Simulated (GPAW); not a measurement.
# Bands of KF along high-symmetry lines

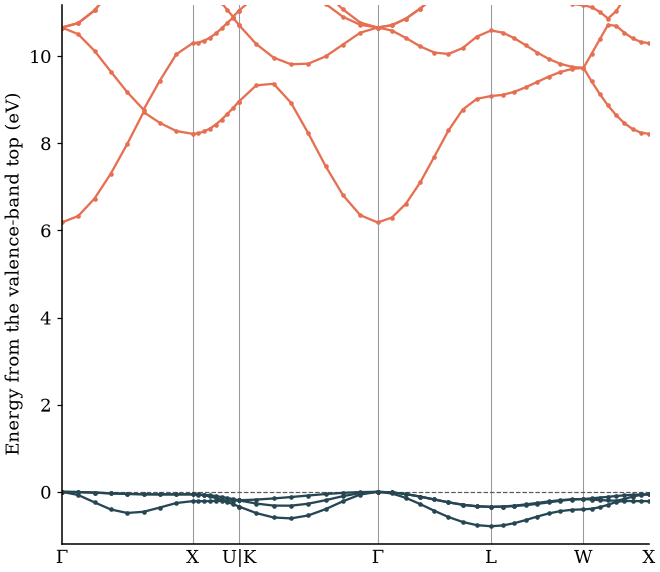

Carobbiite (KF), cubic, space group Fm3̄m (No. 225), with a = 5.344 Å. These bands were taken from a PBE calculation by GPAW (a plane-wave cutoff of 600 eV). Dots are the computed points. Zero is the top of the valence band.

Both band edges lie at Γ on this path. The smallest gap on the path, 6.18 eV, is a vertical one to within 0.01 eV. The uppermost set of filled bands, three in number, spans 0.8 eV on these lines. PBE as a rule gives too small a gap, so the measured one is probably larger.

Measured cost of this study's runs, whether or not they are used above (GPAW, PBE, KF, 2 atoms, cutoff 600 eV), all on 4 MPI ranks of Arm Neoverse V2, shared host:

| run | k-mesh | wall time |
| --- | --- | --- |
| SCF | 8×8×8 | 6 s |
| bands | – | 6.2 s |

Each time is that of one step. Some steps read the files of earlier runs, which need not all be listed here.
